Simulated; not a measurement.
# The (110) face of SnP (12-atom slab): surface electronic structure

Wanted: the bands by layer, the work function or ionisation potential, and valence spectra of the (110) face of SnP (12-atom slab).

Method: DFT, PBEsol, plane-wave PAW, default files, scalar-relativistic, in the first sound run; inputs show where later runs differ.

### Step 1. The starting structure

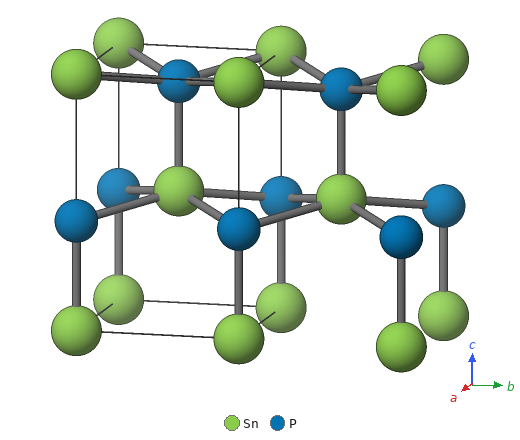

The starting structure, seen slightly off an axis (tin green, phosphorus blue). 1×2×1 cells are drawn. This picture shows the conventional cell, with its axes. Some periodic images of atoms are drawn too.

Structure file:

```cif
data_structure
_symmetry_space_group_name_H-M 'I4mm'
_symmetry_Int_Tables_number 107
_cell_length_a 3.8310
_cell_length_b 3.8310
_cell_length_c 5.9630
_cell_angle_alpha 90.000
_cell_angle_beta 90.000
_cell_angle_gamma 90.000
_cell_volume 87.52
loop_
_atom_site_label
_atom_site_type_symbol
_atom_site_symmetry_multiplicity
_atom_site_Wyckoff_symbol
_atom_site_fract_x
_atom_site_fract_y
_atom_site_fract_z
_atom_site_occupancy
Sn1 Sn 2 a 0.00000 0.00000 0.00000 1
P1 P 2 a 0.00000 0.00000 0.42800 1
```

### Step 2. The crystal that the slab is cut from

The crystal itself, as given and without relaxation, is the reference for what the surface changes.

Input file input.yaml:

```yaml
crystal:
  lattice:
    - [-1.9155, 1.9155, 2.9815]
    - [1.9155, -1.9155, 2.9815]
    - [1.9155, 1.9155, -2.9815]
  atoms:
    - { symbol: Sn, position: [0.0, 0.0, 0.0] }
    - { symbol: P, position: [0.428, 0.428, 0.0] }
kpoints:
  mp_grid: { grid: [8, 8, 8] }
scf:
  occupations: { method: fermi_dirac, width: 0.02 }
  n_extra_bands: 4
hamiltonian:
  xc: pbesol
  pseudopotentials: { kind: paw }
output:
  forces: true
  stress: true
```

Command:

```bash
> dft run input.yaml --threads 4 --pin off --max-ram 14336MiB --backend cpu --events-out ev --progress --plain --runs-dir out
```

Numbers of over 12 decimals in the logs are rounded to 6 here.

Log:

```text
scf.n_extra_bands = 4 over 10 filled bands (N_el = 19.0): the run solves 14 bands
Engine: dft, aarch64-unknown-linux-gnu
Pseudopotentials: kind: paw
Pseudopotential: Sn, paw, valence charge 14, recommended cutoff 420 eV (normal), Sn.paw
Pseudopotential: P, paw, valence charge 5, recommended cutoff 420 eV (normal), P.paw
Functional definition: PBEsol
  exchange = pbesol_x
  correlation = pbesol_c
Crystal: 2 atoms, lattice volume = 43.758 Å³
Basis set: ecut = 420 eV, 869 PW (Γ), exchange–correlation on 54×54×54 points (8 copies of the dense FFT grid, shifted against one another)
Bands: 14, of which v1, the nominal top of the filled ones, is band 10 counted from 1 (9 counted from 0)
Symmetry: 8 space group operations
Space group: I4mm (ITA 107), of the structure as read, at distance tolerance 3.5e-5 Å
k-points: 59 of 512 (time reversal used)
Non-local potential: Sn, projectors of the file, l = 0: 2, l = 1: 2, l = 2: 2, l = 3: 2
Non-local potential: P, projectors of the file, l = 0: 2, l = 1: 2, l = 2: 2
PAW form: soft (Blöchl's): semilocal exchange-correlation on the pseudo side does not see the compensation charge
PAW frozen core: Sn, regenerated for the run's functional, and the local potential with it (the file was generated under x = pbe(κ = 0.804, μ = 0.219515), c = pbe(β = 0.066725))
PAW frozen core: P, regenerated for the run's functional, and the local potential with it (the file was generated under x = pbe(κ = 0.804, μ = 0.219515), c = pbe(β = 0.066725))
PAW one-centre angular grid: Sn, 590 points (default); XC on 64 Gauss nodes
PAW one-centre angular grid: P, 110 points (default); XC on 64 Gauss nodes
Initial density: superposition of atomic densities (neutral atoms: chi_scale 0, normalization atom), corrected by the library's trained network
Initial wavefunctions: pseudopotential atomic-orbital guess
Functional: x = pbesol(κ = 0.804, μ = 0.123457), c = pbesol(β = 0.046)
SCF iter   1: F=—  HF=-6689.908033 eV  |F-HF|=—  |Δ(HF+E_count)|=         —  Δρ=4.13e-3  dr2=1.18e-2  ethr=1.77e-3  ⟨swp⟩=6.8  Hψ=5474  notcnv=0
preconditioner: auto → Kerker (q_TF=auto, 2.374 Å⁻¹)  [metal: Δε(μ)=0.043 eV  Ē_g=18.333 eV  σ=0.020 eV  W_gap=0.45  n_scr=14 (ndim 8)  ℏωp=24.5 eV  f_vac=0.000  D(μ)=0.99/eV (n_scr^D=8)]
SCF iter   2: F=—  HF=-6689.904127 eV  |F-HF|=—  |Δ(HF+E_count)|=   3.91e-3  Δρ=2.42e-3  dr2=3.66e-3  ethr=6.20e-5  ⟨swp⟩=2.3  Hψ=1646  notcnv=0  defer=17
SCF iter   3: F=—  HF=-6689.903083 eV  |F-HF|=—  |Δ(HF+E_count)|=   1.04e-3  Δρ=7.73e-4  dr2=1.55e-4  ethr=1.93e-5  ⟨swp⟩=2.0  Hψ=1618  notcnv=0  defer=17
SCF iter   4: F=—  HF=-6689.902999 eV  |F-HF|=—  |Δ(HF+E_count)|=   8.44e-5  Δρ=3.35e-4  dr2=3.35e-5  ethr=8.15e-7  ⟨swp⟩=2.1  Hψ=1284  notcnv=0  defer=17
SCF iter   5: F=—  HF=-6689.902998 eV  |F-HF|=—  |Δ(HF+E_count)|=   9.87e-7  Δρ=1.08e-4  dr2=4.41e-6  ethr=1.77e-7  ⟨swp⟩=2.0  Hψ=1335  notcnv=0  defer=17
SCF iter   6: F=—  HF=-6689.902996 eV  |F-HF|=—  |Δ(HF+E_count)|=   1.43e-6  Δρ=2.94e-5  dr2=3.88e-7  ethr=2.32e-8  ⟨swp⟩=2.2  Hψ=1361  notcnv=0  defer=17
SCF iter   7: F=-6689.902996 eV  HF=-6689.902996 eV  |F-HF|=1.11e-8  |Δ(HF+E_count)|=   8.02e-8  Δρ=5.60e-6  dr2=1.36e-8  ethr=5.26e-10  ⟨swp⟩=5.2  Hψ=2973  notcnv=0
SCF 1 converged in 7 iterations: F = -6689.902996 eV  dr2 = 1.36e-8
  greatest PAW one-centre occupation: 0.992 electrons in one spin orbital (limit 2), on the Sn atom at site 0 (counted from 0), in its partial waves of l = 2
SCF converged after 7 iterations
Free energy (F): -6689.902996 eV
Harris-Foulkes:  -6689.902996 eV  (|F-HF|=1.11e-8)
Internal energy: -6689.901839 eV  (E = F + TS)
E sigma→0 (E₀):  -6689.902417 eV
Entropy (-TS):   -0.001158 eV (-0.579 meV/atom)
Fermi energy:    10.062592 eV
--- Per-component energies (eV) ---
  E_band       = -75.232783
  E_kinetic    = 257.232077
  E_local      = -982.113751  (includes V_loc(G=0)·N_el)
  E_nonlocal   = 3.964879
  E_hartree    = 583.518937
  E_xc         = -440.224701
  E_vxc        = -157.670721  (∫ρ·V_xc dr)
  E_paw        = -4620.128848  (= ΣΔE_a)
  E_vpaw       = -363.688198  (= ΣTr[D̂ρ^β])
  E_aug_tail   = 0.000003  (compensation charges beyond the density's cutoff)
  E_ewald      = -1492.481370
  E_core_change = 0.330936  (= ΣΔE_core)
  E_smearing   = -0.001158  (= −TS)
  E_closure    = 0.000000  (closes the sum)
  Σ components = -6689.902996   (vs F -6689.902996, Δ=0.00e0)
--- Forces (eV/Å), atoms counted from 1 ---
  atom   1  Sn    -0.00000000    -0.00000000    -0.30017494
  atom   2  P      0.00000000     0.00000000     0.30016849
  max |Σ_I F_I| component: 6.45e-6 eV/Å
--- Stress (GPa, compression-positive) ---
       -1.134902       0.000000      -0.000000
        0.000000      -1.134902       0.000000
       -0.000000      -0.000000       3.301246
  P = ⅓ Tr σ = 0.3438 GPa (3.438 kbar)
```

It took 1.2 s on 4 threads of Arm Neoverse V1, shared host; peak memory 0.35 GiB; 4.1 s of CPU time.

This step gave:

* free energy: -6689.9030 eV
* energy at zero smearing: -6689.9024 eV
* smearing term TS: 0.001158 eV
* Fermi energy: 10.06 eV
* symmetry operations: 8
* pressure: 0.3438 GPa

The largest force, 0.30 eV/Å, shows that the atoms would still move at this level, mesh and basis.

### Step 3. Relaxation

System of this step: SnP. The cell holds 12 atoms: 6 P and 6 Sn. Cell: a = 4.028 Å, b = 5.418 Å, c = 26.545 Å, α = 90.0°, β = 90.0°, γ = 132.3°. It derives from SnP. How the cell was made: stoichiometric; both faces alike. Regions: L1, 2 atoms (1 Sn and 1 P); L2, 2 atoms (1 Sn and 1 P); L3, 2 atoms (1 P and 1 Sn); rest, 6 atoms (3 P and 3 Sn). Vacuum lies along c.

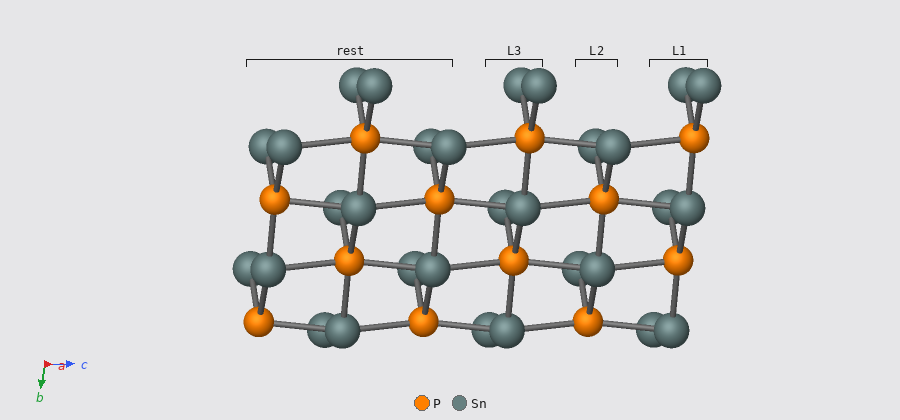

The cell of this step (phosphorus orange, tin teal). Bonds to atoms that aren't drawn are left out. 1×2×1 cells are drawn. Some periodic images of atoms are drawn too.

The cut or typed positions aren't at rest, and spectra shift with geometry, so the relaxation comes first. 4 atoms are held to stand for the bulk.

Input file input.yaml:

```yaml
crystal:
  lattice:
    - [4.0283523617, 0.0, 0.0]
    - [-3.6433160961, 4.0099089546, 0.0]
    - [0.0, 0.0, 26.5446303936]
  atoms:
    - { symbol: P, position: [0.856, 0.428, 0.755129384] }
    - { symbol: Sn, position: [1.0, 1.0, 0.755129384] }
    - { symbol: P, position: [0.856, 0.928, 0.65307763] }
    - { symbol: Sn, position: [1.0, 0.5, 0.65307763] }
    - { symbol: P, position: [0.856, 0.428, 0.551025877] }
    - { symbol: Sn, position: [1.0, 1.0, 0.551025877] }
    - { symbol: P, position: [0.856, 0.928, 0.448974123] }
    - { symbol: Sn, position: [1.0, 0.5, 0.448974123] }
    - { symbol: P, position: [0.856, 0.428, 0.34692237] }
    - { symbol: Sn, position: [1.0, 1.0, 0.34692237] }
    - { symbol: P, position: [0.856, 0.928, 0.244870616] }
    - { symbol: Sn, position: [1.0, 0.5, 0.244870616] }
kpoints:
  mp_grid: { grid: [8, 8, 1] }
scf:
  occupations: { method: fermi_dirac, width: 0.02 }
  n_extra_bands: 11
hamiltonian:
  xc: pbesol
  pseudopotentials: { kind: paw }
output:
  forces: true
  write_potential: true
  volumetric_format: []
relax:
  f_tol: 0.03
  max_steps: 45
  constraints: [{ sites: [4, 5, 6, 7] }]
```

Log:

```text
[...]
Crystal: 12 atoms, lattice volume = 428.784 Å³
Basis set: ecut = 420 eV, 8369 PW (Γ), exchange–correlation on 54×80×360 points (8 copies of the dense FFT grid, shifted against one another)
Bands: 68, of which v1, the nominal top of the filled ones, is band 57 counted from 1 (56 counted from 0)
Symmetry: 4 space group operations
[...]
k-points: 21 of 64 (time reversal used)
[...]
SCF iter   1: F=—  HF=-40138.346194 eV  |F-HF|=—  |Δ(HF+E_count)|=         —  Δρ=3.66e-3  dr2=1.50e-1  ethr=1.77e-3  ⟨swp⟩=10.4  Hψ=7355  notcnv=0  defer=3
[...]
SCF iter   6: F=-40138.308251 eV  HF=-40138.308255 eV  |F-HF|=4.20e-6  |Δ(HF+E_count)|=   1.45e-5  Δρ=2.75e-5  dr2=6.90e-6  ethr=1.97e-8  ⟨swp⟩=13.4  Hψ=15245  notcnv=0
SCF 1 converged in 6 iterations: F = -40138.308251 eV  dr2 = 6.90e-6
[...]
relax step   1: F+E_penalty+E_count = -40138.30825074 eV  Δ(F+E_penalty+E_count) = +0.000e0 eV  max|allowed force component| = 4.305e-1 eV/Å  Δτ_max = 0.0000 Å  (6 SCF iters, dr2 threshold 2.25e-5 eV, accepted)
[...]
iter 1 solved again at ethr=8.47e-5 eV; its pass at ethr=3.10e-3 eV (dr2=9.66e-2 eV) is discarded
[...]
SCF iter   6: F=-40138.378841 eV  HF=-40138.378845 eV  |F-HF|=4.08e-6  |Δ(HF+E_count)|=   1.19e-6  Δρ=2.06e-5  dr2=5.50e-6  ethr=1.02e-8  ⟨swp⟩=13.2  Hψ=15087  notcnv=0
SCF 2 converged in 6 iterations: F = -40138.378841 eV  dr2 = 5.50e-6
[...]
relax step   2: F+E_penalty+E_count = -40138.37884084 eV  Δ(F+E_penalty+E_count) = -7.059e-2 eV  max|allowed force component| = 4.296e-1 eV/Å  Δτ_max = 0.1932 Å  (6 SCF iters, dr2 threshold 1.16e-5 eV, accepted)
SCF iter   1: F=—  HF=-40138.429487 eV  |F-HF|=—  |Δ(HF+E_count)|=         —  Δρ=1.48e-3  dr2=1.48e-2  ethr=1.07e-4  ⟨swp⟩=6.2  Hψ=3844  notcnv=0  defer=86
[...]
SCF iter   5: F=-40138.426842 eV  HF=-40138.426845 eV  |F-HF|=3.57e-6  |Δ(HF+E_count)|=   1.82e-6  Δρ=2.55e-5  dr2=6.49e-6  ethr=1.01e-8  ⟨swp⟩=13.5  Hψ=15092  notcnv=0
SCF 3 converged in 5 iterations: F = -40138.426842 eV  dr2 = 6.49e-6
[...]
relax step   3: F+E_penalty+E_count = -40138.42684168 eV  Δ(F+E_penalty+E_count) = -4.800e-2 eV  max|allowed force component| = 4.957e-2 eV/Å  Δτ_max = 0.0593 Å  (5 SCF iters, dr2 threshold 1.15e-5 eV, accepted)
SCF iter   1: F=—  HF=-40138.428290 eV  |F-HF|=—  |Δ(HF+E_count)|=         —  Δρ=6.57e-4  dr2=1.69e-3  ethr=2.51e-5  ⟨swp⟩=5.1  Hψ=3213  notcnv=0  defer=87
[...]
SCF iter   6: F=-40138.428076 eV  HF=-40138.428076 eV  |F-HF|=5.34e-8  |Δ(HF+E_count)|=   1.57e-7  Δρ=2.43e-6  dr2=6.89e-8  ethr=8.77e-11  ⟨swp⟩=10.1  Hψ=12353  notcnv=0
SCF 4 converged in 6 iterations: F = -40138.428076 eV  dr2 = 6.89e-8
relax step   4: F+E_penalty+E_count = -40138.42807582 eV  Δ(F+E_penalty+E_count) = -1.234e-3 eV  max|allowed force component| = 1.442e-2 eV/Å  Δτ_max = 0.0248 Å  (6 SCF iters, accepted)
NSCF: frozen V_eff on 21 k-points
the band table was solved once a step of the walk had ended and its energy, with any forces and stress, was formed, with the checks that follow a solve (7689 applications of the Hamiltonian). They found nothing against the state; the energy, forces and stress were not computed again (output.eigenvalues in the input reference)
WARN: The output density's exchange-correlation potential varies sharply where the density is thin. Do not read a vacuum level from v_tot or v_xc, or from such a field of the output density. On a cell that repeats whose density bears no net charge and no dipole along the vacuum's axis use v_es (v_loc + v_h of the components); under efield.dipole_correction with no amplitude use v_es + v_field, which holds any externa [...]
SCF converged after 6 iterations
Free energy (F): -40138.428076 eV
[...]
Internal energy: -40138.420021 eV  (E = F + TS)
E sigma→0 (E₀):  -40138.424049 eV
Entropy (-TS):   -0.008055 eV (-0.671 meV/atom)
Fermi energy:    4.376531 eV
[...]
--- Forces (eV/Å), atoms counted from 1 ---
  atom   1  P      0.00003814     0.00003466     0.00766715
  atom   2  Sn    -0.00223952    -0.00203478    -0.01399230
  atom   3  P      0.00027476     0.00024964     0.01442216
  atom   4  Sn     0.00308756     0.00280529    -0.00396501
  atom   5  P      0.23422035     0.21280751    -0.16158006
  atom   6  Sn    -0.23537250    -0.21385433    -0.14120919
  atom   7  P      0.23422035     0.21280751     0.16158006
  atom   8  Sn    -0.23537250    -0.21385433     0.14120919
  atom   9  P      0.00027476     0.00024964    -0.01442216
  atom  10  Sn     0.00308756     0.00280529     0.00396501
  atom  11  P      0.00003814     0.00003466    -0.00766715
  atom  12  Sn    -0.00223952    -0.00203478     0.01399230
  max |Σ_I F_I| component: 1.76e-5 eV/Å
--- Band table (eV; the first three rows and the last of 21) ---
  k-point 0: bands = [... 53 lower, 2.8444, 2.9015, 3.0947, 3.3884, 3.7664, 4.5649, 5.1646, 6.2930, ... 7 higher]
  k-point 1: bands = [... 53 lower, 2.9707, 3.0746, 3.2207, 3.8953, 4.0319, 4.7324, 5.1240, 6.8107, ... 7 higher]
  k-point 2: bands = [... 53 lower, 3.1153, 3.2090, 3.4385, 4.4322, 4.6528, 5.1975, 5.3713, 6.2841, ... 7 higher]
  k-point 20: bands = [... 53 lower, 1.2449, 1.2501, 2.0482, 2.6310, 3.5286, 4.4224, 5.1185, 6.5823, ... 7 higher]
--- Relaxed structure (4 steps of the walk, 4 accepted, 0 SCFs on fresh bases) ---
  F+E_penalty+E_count = -40138.42807582 eV   max|allowed force component| = 1.442e-2 eV/Å
  atoms:
    - { symbol: P, position: [0.874226, 0.437113, 0.753784] }
    - { symbol: Sn, position: [0.996371, 0.998185, 0.750735] }
    - { symbol: P, position: [0.858462, 0.929231, 0.652106] }
    - { symbol: Sn, position: [0.982167, 0.491084, 0.655040] }
    - { symbol: P, position: [0.856000, 0.428000, 0.551025877] }
    - { symbol: Sn, position: [1.000000, 1.000000, 0.551025877] }
    - { symbol: P, position: [0.856000, 0.928000, 0.448974123] }
    - { symbol: Sn, position: [1.000000, 0.500000, 0.448974123] }
    - { symbol: P, position: [0.858462, 0.429231, 0.347894] }
    - { symbol: Sn, position: [0.982167, 0.991084, 0.344960] }
    - { symbol: P, position: [0.874226, 0.937113, 0.246216] }
    - { symbol: Sn, position: [0.996371, 0.498185, 0.249265] }
```

Run time: 73 s. Hardware: 4 threads; peak memory 1.2 GiB.

Relaxation path:

```tsv
step	energy less that of the first step (eV)	largest force component (eV/Å)
1	0.0000	0.4305
2	-0.0706	0.4296
3	-0.1186	0.0496
4	-0.1198	0.0144
```

Forces are held to the 4 operations that the run works with; a distortion that breaks them can't arise in this run.

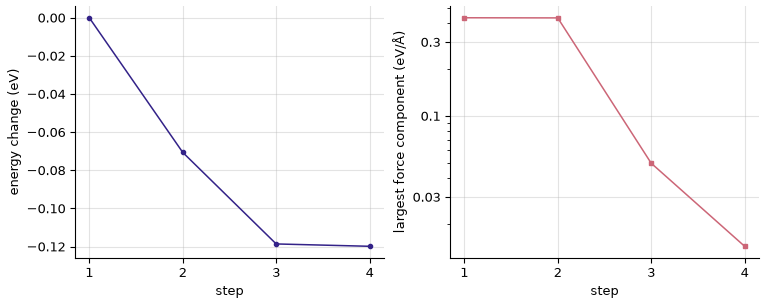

Energy and largest force along the relaxation.

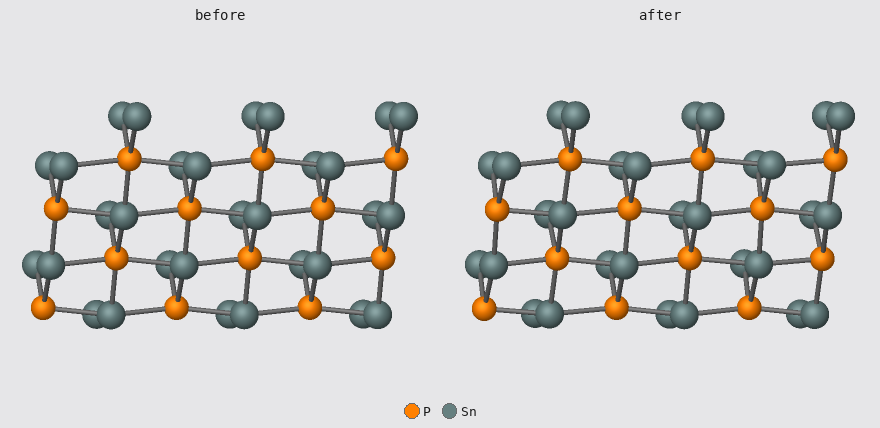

Before and after, at one scale. Bonds to atoms that aren't drawn are left out.

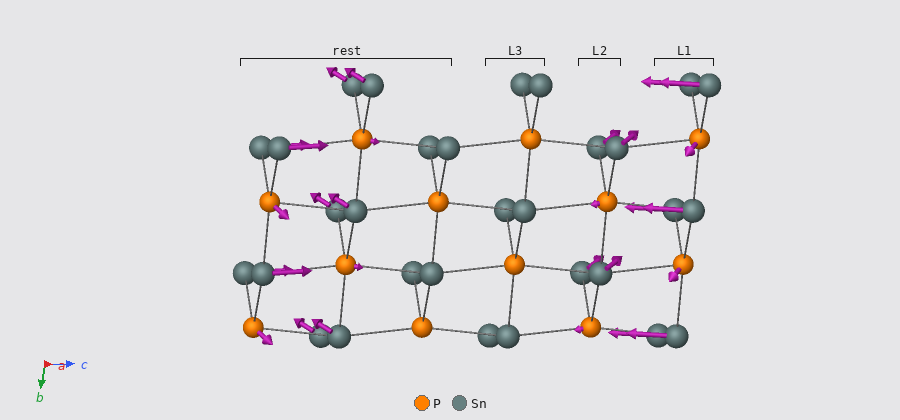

Displacements in the relaxation, exaggerated; the longest in the cell stands for 0.12 Å. Bonds to atoms that aren't drawn are left out. 1×2×1 cells are drawn. Some periodic images of atoms are drawn too.

The atoms that moved most (Å):

```tsv
atom	dx	dy	dz	length
Sn2	-0.008	-0.007	-0.117	0.117
Sn12	-0.008	-0.007	0.117	0.117
Sn4	-0.039	-0.036	0.052	0.074
Sn10	-0.039	-0.036	-0.052	0.074
P1	0.040	0.037	-0.036	0.065
P11	0.040	0.037	0.036	0.065
P3	0.005	0.005	-0.026	0.027
P9	0.005	0.005	0.026	0.027
```

The relaxed structure:

```cif
data_structure
_symmetry_space_group_name_H-M 'P 1'
_symmetry_Int_Tables_number 1
_cell_length_a 4.0284
_cell_length_b 5.4179
_cell_length_c 26.5446
_cell_angle_alpha 90.000
_cell_angle_beta 90.000
_cell_angle_gamma 132.258
_cell_volume 428.78
loop_
_atom_site_label
_atom_site_type_symbol
_atom_site_fract_x
_atom_site_fract_y
_atom_site_fract_z
_atom_site_occupancy
P1 P 0.87423 0.43711 0.75378 1
Sn2 Sn 0.99637 0.99819 0.75074 1
P3 P 0.85846 0.92923 0.65211 1
Sn4 Sn 0.98217 0.49108 0.65504 1
P5 P 0.85600 0.42800 0.55103 1
Sn6 Sn 0.00000 0.00000 0.55103 1
P7 P 0.85600 0.92800 0.44897 1
Sn8 Sn 0.00000 0.50000 0.44897 1
P9 P 0.85846 0.42923 0.34789 1
Sn10 Sn 0.98217 0.99108 0.34496 1
P11 P 0.87423 0.93711 0.24622 1
Sn12 Sn 0.99637 0.49819 0.24926 1
```

This step gave:

```
free energy               : -40138.4281 eV
energy at zero smearing   : -40138.4240 eV
smearing term TS          : 0.008055 eV
Fermi energy              : 4.377 eV
symmetry operations       : 4
work function, upper face : 4.294 eV
work function, lower face : 4.294 eV
```

The relaxation ends 10.0 meV an atom lower, with a largest force component of 0.014 eV/Å on the free atoms.

(Part 1 of 3 ends here.)

[Logs are printed without paths, hosts, clocks, repeated set-up lines and the standing remarks that a program may print on its own settings, such as how far it seeks lower states.]

[Hosts, paths, dates, database ids (printed as entryN), source tags and the programs' standing remarks are cut or masked in the printed files.]

[Maps of the electrostatic potential energy from the program leave out the sawtooth potential of an applied field or a dipole correction, so their vacuum need not be flat; work functions include it.]
